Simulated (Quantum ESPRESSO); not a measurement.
**SrFeO3: parallel and opposed starts**

Wanted: the moments of SrFeO3 and the energy of each order that was tried.

Method: PBE with U = 4.5 eV on Fe d (ortho-atomic projectors); plane waves with GBRV 1.5 PBE potentials, no spin-orbit coupling, in Quantum ESPRESSO 7.5.

The experiments to compare with:

“Neutron diffraction study of spin and charge ordering in SrFeO(3-delta)” (2012, arxiv:1207.0921) reports for SrFeO3, cubic perovskite, by single-crystal neutron diffraction (floating-zone crystal annealed at 5 kbar oxygen, 2 K): moment (ordered Fe4+ moment in helical phase I) 2.96 ± 0.012 μB.

**1. The structure**

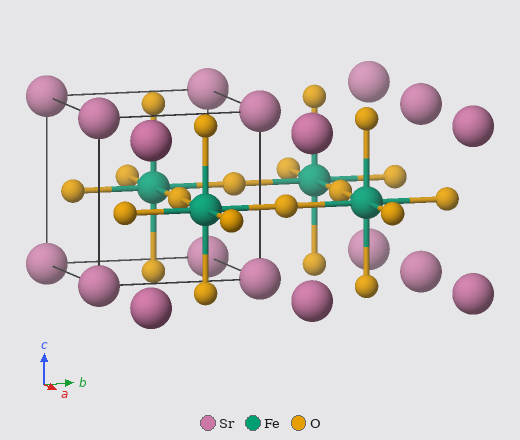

The cell as given, slightly off an axis (strontium pink, iron teal, oxygen orange). 2×2×1 cells are drawn. Some periodic images of atoms are drawn too.

The cell comes from Materials Project 2023-11-01, a database of computed structures, and need not be the stable phase.

**2. Run 1 (ferro +)**

The signs are those of the starting moments on the seeded atoms, the atoms that are given a moment.

File pw.in:

```
&CONTROL
  calculation = 'scf'
  prefix = 'pwscf'
  outdir = './tmp'
  pseudo_dir = './pseudo'
  disk_io = 'nowf'
/
&SYSTEM
  ibrav = 0
  celldm(1) = 8
  nat = 5
  ntyp = 3
  ecutwfc = 40
  ecutrho = 280
  nbnd = 33
  occupations = 'smearing'
  smearing = 'fd'
  degauss = 0.00367493
  nspin = 2
  starting_magnetization(1) = 0
  starting_magnetization(2) = 0.25
  starting_magnetization(3) = 0
/
&ELECTRONS
  conv_thr = 1d-08
  electron_maxstep = 150
  mixing_beta = 0.3
/
ATOMIC_SPECIES
Sr     87.6200 sr_pbe_v1.uspp.F.UPF
Fe     55.8450 fe_pbe_v1.5.uspp.F.UPF
O      15.9990 o_pbe_v1.2.uspp.F.UPF
CELL_PARAMETERS alat
   0.9044261814408    0.0000000000000    0.0000000000000
   0.0000000000000    0.9044261814408    0.0000000000000
   0.0000000000000    0.0000000000000    0.9044261814408
ATOMIC_POSITIONS crystal
Sr      0.0000000000    0.0000000000    0.0000000000
Fe      0.5000000000    0.5000000000    0.5000000000
O       0.0000000000    0.5000000000    0.5000000000
O       0.5000000000    0.0000000000    0.5000000000
O       0.5000000000    0.5000000000    0.0000000000
K_POINTS automatic
6 6 6 0 0 0
HUBBARD {ortho-atomic}
U Fe-3d 4.5000
```

Launch:

```bash
$ OMP_NUM_THREADS=1 mpirun -n 4 pw.x -nk 4 -in pw.in > pw.out
```

Output:

```text
Program PWSCF v.7.5 starts

     Message from routine setup:
     using ibrav=0 with symmetry is DISCOURAGED, use correct ibrav instead

     K-points division:     npool     =       4
     Subspace diagonalization in iterative solution of the eigenvalue problem:

     G-vector sticks info
     --------------------
     sticks:   dense  smooth     PW     G-vecs:    dense   smooth      PW
     Sum        1177     673    213                30047    13037    2301

     Using Slab Decomposition

     bravais-lattice index     =            0
     lattice parameter (alat)  =       8.0000  a.u.
     unit-cell volume          =     378.7820 (a.u.)^3
     number of atoms/cell      =            5
     number of atomic types    =            3
     number of electrons       =        44.00
     number of Kohn-Sham states=           33
     kinetic-energy cutoff     =      40.0000  Ry
     charge density cutoff     =     280.0000  Ry
     scf convergence threshold =      1.0E-08
     mixing beta               =       0.3000
     number of iterations used =            8  plain     mixing
     Exchange-correlation= SLA  PW   PBE  PBE
                           (   1   4   3   4   0   0   0)
     Hubbard projectors: ortho-atomic
     Hubbard parameters of DFT+U (Dudarev formulation) in eV:
     U(Fe-3d) =  4.5000

     Internal variables: lda_plus_u =T, lda_plus_u_kind = 0

     Internal variables: orbital_resolved =F, hub_pot_fix =F, apply_U = F

     celldm(1)=   8.000000  celldm(2)=   0.000000  celldm(3)=   0.000000
     celldm(4)=   0.000000  celldm(5)=   0.000000  celldm(6)=   0.000000

     crystal axes: (cart. coord. in units of alat)
               a(1) = (   0.904426   0.000000   0.000000 )
               a(2) = (   0.000000   0.904426   0.000000 )
               a(3) = (   0.000000   0.000000   0.904426 )

     reciprocal axes: (cart. coord. in units 2 pi/alat)
               b(1) = (  1.105673  0.000000  0.000000 )
               b(2) = (  0.000000  1.105673  0.000000 )
               b(3) = (  0.000000  0.000000  1.105673 )

     PseudoPot. # 1 for Sr read from file:
     sr_pbe_v1.uspp.F.UPF
     Pseudo is Ultrasoft + core correction, Zval = 10.0
     Generated by new atomic code, or converted to UPF format
     Using radial grid of  883 points,  6 beta functions with:
                l(1) =   0
                l(2) =   0
                l(3) =   1
                l(4) =   1
                l(5) =   2
                l(6) =   2
     Q(r) pseudized with  6 coefficients,  rinner =    1.400   1.400   1.400
                                                       1.400   1.400

     PseudoPot. # 2 for Fe read from file:
     fe_pbe_v1.5.uspp.F.UPF
     Pseudo is Ultrasoft + core correction, Zval = 16.0
     Generated by new atomic code, or converted to UPF format
     Using radial grid of  861 points,  6 beta functions with:
                l(1) =   0
                l(2) =   0
                l(3) =   1
                l(4) =   1
                l(5) =   2
                l(6) =   2
     Q(r) pseudized with  8 coefficients,  rinner =    1.000   1.000   1.000
                                                       1.000   1.000

     PseudoPot. # 3 for O  read from file:
     o_pbe_v1.2.uspp.F.UPF
     Pseudo is Ultrasoft + core correction, Zval =  6.0
     Generated by new atomic code, or converted to UPF format
     Using radial grid of  737 points,  5 beta functions with:
                l(1) =   0
                l(2) =   0
                l(3) =   1
                l(4) =   1
                l(5) =   2
     Q(r) pseudized with  8 coefficients,  rinner =    0.900   0.900   0.900
                                                       0.900   0.900

     atomic species   valence    mass     pseudopotential
     Sr               10.00    87.62000     Sr( 1.00)
     Fe               16.00    55.84500     Fe( 1.00)
     O                 6.00    15.99900     O ( 1.00)

     Starting magnetic structure
     atomic species   magnetization
     Sr              0.000
     Fe              0.250
     O               0.000

     48 Sym. Ops., with inversion, found

   Cartesian axes

     site n.     atom                  positions (alat units)
         1        Sr     tau(   1) = (   0.0000000   0.0000000   0.0000000  )
         2        Fe     tau(   2) = (   0.4522131   0.4522131   0.4522131  )
         3        O      tau(   3) = (   0.0000000   0.4522131   0.4522131  )
         4        O      tau(   4) = (   0.4522131   0.0000000   0.4522131  )
         5        O      tau(   5) = (   0.4522131   0.4522131   0.0000000  )

     number of k points=    20  Fermi-Dirac smearing, width (Ry)=  0.0037
                       cart. coord. in units 2pi/alat
        k(    1) = (   0.0000000   0.0000000   0.0000000), wk =   0.0046296
        k(    2) = (   0.0000000   0.0000000   0.1842789), wk =   0.0277778
        k(    3) = (   0.0000000   0.0000000   0.3685578), wk =   0.0277778
        k(    4) = (   0.0000000   0.0000000  -0.5528367), wk =   0.0138889
        k(    5) = (   0.0000000   0.1842789   0.1842789), wk =   0.0555556
        [... 15 further k-points ...]

     Dense  grid:    30047 G-vectors     FFT dimensions: (  40,  40,  40)

     Smooth grid:    13037 G-vectors     FFT dimensions: (  30,  30,  30)

     Check: negative core charge=   -0.000023
     Generating pointlists ...
     new r_m :   0.2638 (alat units)  2.1104 (a.u.) for type    1
     new r_m :   0.1865 (alat units)  1.4923 (a.u.) for type    2
     new r_m :   0.1865 (alat units)  1.4923 (a.u.) for type    3

     Initial potential from superposition of free atoms

     starting charge      42.9663, renormalised to      44.0000

     negative rho (up, down):  3.307E-02 3.309E-02

     STARTING HUBBARD OCCUPATIONS:

     =================== HUBBARD OCCUPATIONS ===================
     ------------------------ ATOM    2 ------------------------
     Tr[ns(  2)] (up, down, total) =   5.00000  0.00000  5.00000
     Atomic magnetic moment for atom   2 =   5.00000
     [... lines left out ...]
     Number of occupied Hubbard levels =    5.0000

     Atomic wfc used for Hubbard projectors are orthogonalized

     Starting wfcs are   38 randomized atomic wfcs

     Self-consistent Calculation

     iteration #  1     ecut=    40.00 Ry     beta= 0.30
     Davidson diagonalization with overlap
     ethr =  1.00E-02,  avg # of iterations =  3.7

     =================== HUBBARD OCCUPATIONS ===================
     ------------------------ ATOM    2 ------------------------
     Tr[ns(  2)] (up, down, total) =   4.52570  0.43337  4.95906
     Atomic magnetic moment for atom   2 =   4.09233
     [... lines left out ...]
     Number of occupied Hubbard levels =    4.9591

     negative rho (up, down):  3.285E-02 3.286E-02

     total energy              =    -417.16960755 Ry
     estimated scf accuracy    <       1.35634156 Ry

     total magnetization       =     4.00 Bohr mag/cell
     absolute magnetization    =     4.37 Bohr mag/cell

     iteration #  2     ecut=    40.00 Ry     beta= 0.30
     Davidson diagonalization with overlap
     ethr =  3.08E-03,  avg # of iterations =  1.9

     negative rho (up, down):  3.288E-02 3.287E-02

     total energy              =    -417.36303199 Ry
     estimated scf accuracy    <       0.79660200 Ry

     total magnetization       =     4.03 Bohr mag/cell
     absolute magnetization    =     4.06 Bohr mag/cell

     iteration #  3     ecut=    40.00 Ry     beta= 0.30
     Davidson diagonalization with overlap
     ethr =  1.81E-03,  avg # of iterations =  1.1

     negative rho (up, down):  3.306E-02 3.303E-02

     total energy              =    -417.47569768 Ry
     estimated scf accuracy    <       0.08740028 Ry

     total magnetization       =     4.01 Bohr mag/cell
     absolute magnetization    =     4.27 Bohr mag/cell

     [... further iterations left out ...]

     iteration #  9     ecut=    40.00 Ry     beta= 0.30
     Davidson diagonalization with overlap
     ethr =  2.18E-08,  avg # of iterations =  1.5

     negative rho (up, down):  3.378E-02 3.375E-02

     total energy              =    -417.49226665 Ry
     estimated scf accuracy    <       0.00000051 Ry

     total magnetization       =     4.08 Bohr mag/cell
     absolute magnetization    =     4.31 Bohr mag/cell

     iteration # 10     ecut=    40.00 Ry     beta= 0.30
     Davidson diagonalization with overlap
     ethr =  1.16E-09,  avg # of iterations =  2.0

     negative rho (up, down):  3.379E-02 3.376E-02

     total energy              =    -417.49226689 Ry
     estimated scf accuracy    <       0.00000018 Ry

     total magnetization       =     4.08 Bohr mag/cell
     absolute magnetization    =     4.31 Bohr mag/cell

     iteration # 11     ecut=    40.00 Ry     beta= 0.30
     Davidson diagonalization with overlap
     ethr =  4.03E-10,  avg # of iterations =  2.0

     negative rho (up, down):  3.379E-02 3.376E-02

     total energy              =    -417.49226700 Ry
     estimated scf accuracy    <       0.00000005 Ry

     total magnetization       =     4.08 Bohr mag/cell
     absolute magnetization    =     4.31 Bohr mag/cell

     iteration # 12     ecut=    40.00 Ry     beta= 0.30
     Davidson diagonalization with overlap
     ethr =  1.05E-10,  avg # of iterations =  1.2

     negative rho (up, down):  3.379E-02 3.376E-02

     Magnetic moment per site  (integrated on atomic sphere of radius R)
     atom   1 (R=0.264)  charge=  7.5415  magn=  0.0062
     atom   2 (R=0.187)  charge= 12.7887  magn=  3.5051
     atom   3 (R=0.187)  charge=  5.2904  magn=  0.0666
     atom   4 (R=0.187)  charge=  5.2904  magn=  0.0666
     atom   5 (R=0.187)  charge=  5.2904  magn=  0.0666

     End of self-consistent calculation

     =================== HUBBARD OCCUPATIONS ===================
     ------------------------ ATOM    2 ------------------------
     Tr[ns(  2)] (up, down, total) =   4.75456  0.96219  5.71675
     Atomic magnetic moment for atom   2 =   3.79237
     [... lines left out ...]
     Number of occupied Hubbard levels =    5.7168

     [... lines left out ...]
     the Fermi energy is    10.6853 ev

!    total energy              =    -417.49226706 Ry
     estimated scf accuracy    <          2.0E-09 Ry
     smearing contrib. (-TS)   =      -0.00031739 Ry
     internal energy E=F+TS    =    -417.49194967 Ry

     The total energy is F=E-TS. E is the sum of the following terms:
     one-electron contribution =    -201.95778258 Ry
     hartree contribution      =     125.34752564 Ry
     xc contribution           =     -69.61213740 Ry
     ewald contribution        =    -271.43107296 Ry
     Hubbard energy            =       0.16151762 Ry

     total magnetization       =     4.08 Bohr mag/cell
     absolute magnetization    =     4.31 Bohr mag/cell

     convergence has been achieved in  12 iterations

=------------------------------------------------------------------------------=
   JOB DONE.
=------------------------------------------------------------------------------=
```

It took 5.8 s on 4 MPI ranks of AMD EPYC 9R45, shared host; peak memory 0.44 GiB.

Spin moment in the atom's sphere by atom:

```
atom  spin moment in the atom's sphere (μB)
 Sr1                                   0.01
 Fe2                                   3.51
  O3                                   0.07
  O4                                   0.07
  O5                                   0.07
```

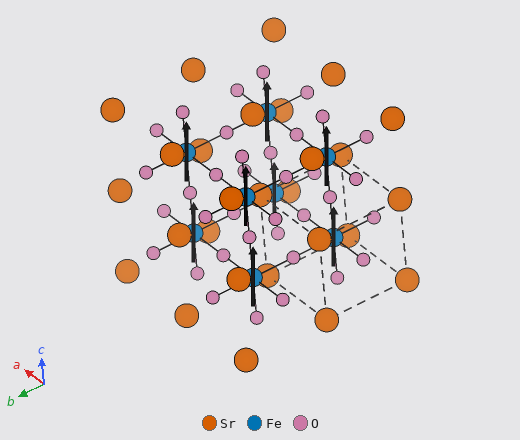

Spin moment in the atom's sphere as arrows, the longest 3.51 μB. Up and down stand for the sign. Arrows give size and sign along the axis of quantisation, drawn up and down the page. 2×2×2 cells are drawn. Some periodic images of atoms are drawn too.

This step gave:

```
smearing term TS       : 0.004318 eV
magnetization          : 4.08 μB
absolute magnetization : 4.31 μB
final state            : ferromagnetic
```

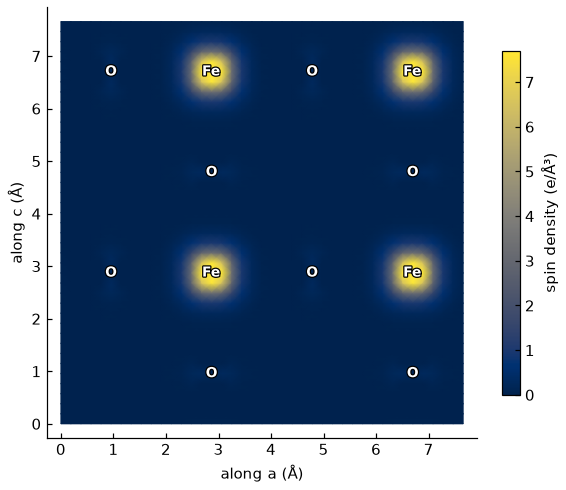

Spin density in the ac plane at fractional y = 0.500, with atoms of Fe and O within 0.2 Å of it. The map starts off the cell's origin, so that atoms lie inside it.

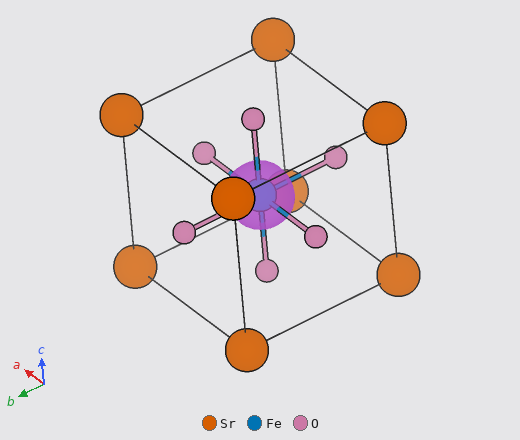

Surface of spin density = 0.57 e/Å³, which holds about 70 % of the integral of its size.

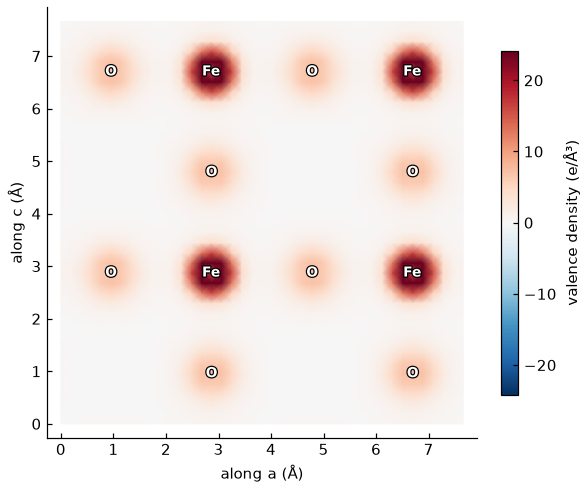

Valence density in the ac plane at fractional y = 0.500, with atoms of Fe and O within 0.2 Å of it. It is the smooth field of the valence electrons, not physical close to the nuclei. The map starts off the cell's origin, so that atoms lie inside it.

[end of part 1 of 3]

[Logs and program files are shortened in this print: banners, set-up blocks, solver, clock and traceback lines can be left out without a mark of their own.]

[Logs are printed without paths, hosts, clocks, repeated set-up lines and the standing remarks that a program may print on its own settings, such as how far it seeks lower states.]

[Hosts, paths, dates, database ids (printed as entryN), source tags and the programs' standing remarks are cut or masked in the printed files.]

[Where a cell is said to come from a database of computed structures, the database is the Materials Project.]
